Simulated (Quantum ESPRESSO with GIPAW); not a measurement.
# Parts of the ³⁹K shielding in K₃YV₂O₈

K₃YV₂O₈, trigonal, space group P3̄m1 (No. 164). GIPAW with PBEsol, as programmed for Quantum ESPRESSO, gave the shielding tensors, after the atoms had been relaxed in the given cell. The method adds up four parts: the currents of the core electrons, of the valence electrons as smooth waves, and two corrections for what these waves miss close to the nucleus, one diamagnetic and one paramagnetic.

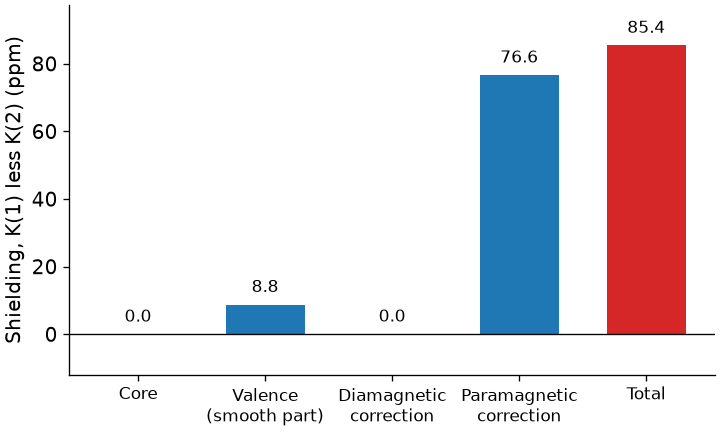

| site | neighbours | core | valence | diamagnetic corr. | paramagnetic corr. | shielding (ppm) |
| --- | --- | --- | --- | --- | --- | --- |
| K(2) | ten O at 2.56 to 3.24 Å | 1192.4 | 122.2 | −3.5 | −131.6 | 1179.4 |
| K(1) | 12 O at 3.03 to 3.41 Å | 1192.4 | 131.0 | −3.5 | −55.0 | 1264.9 |

K(1) is shielded by 85.4 ppm more than K(2). Most of this, 76.6 ppm, comes from the paramagnetic correction. The core part is that of the free atom and so the same on both. Paramagnetic currents need empty states that the field can mix in, so they answer to bonding far more than diamagnetic ones do.

Values given without a source come from calculations.

Wall times in the study that this comes from, which may hold more runs than are used here (PBEsol, K3YV2O8, 14 atoms, k-mesh 4×4×3, cutoff 55 Ry), all on 4 MPI ranks of Arm Neoverse V1, shared host:

| program | run | wall time |
| --- | --- | --- |
| Quantum ESPRESSO | SCF | 9.6 min |
| Quantum ESPRESSO's gipaw.x | NMR shieldings | 37 min |

Each time is that of one step. Some steps read the files of earlier runs, which need not all be listed here.

[This study's Quantum ESPRESSO runs used a patched development version (8.0dev).]
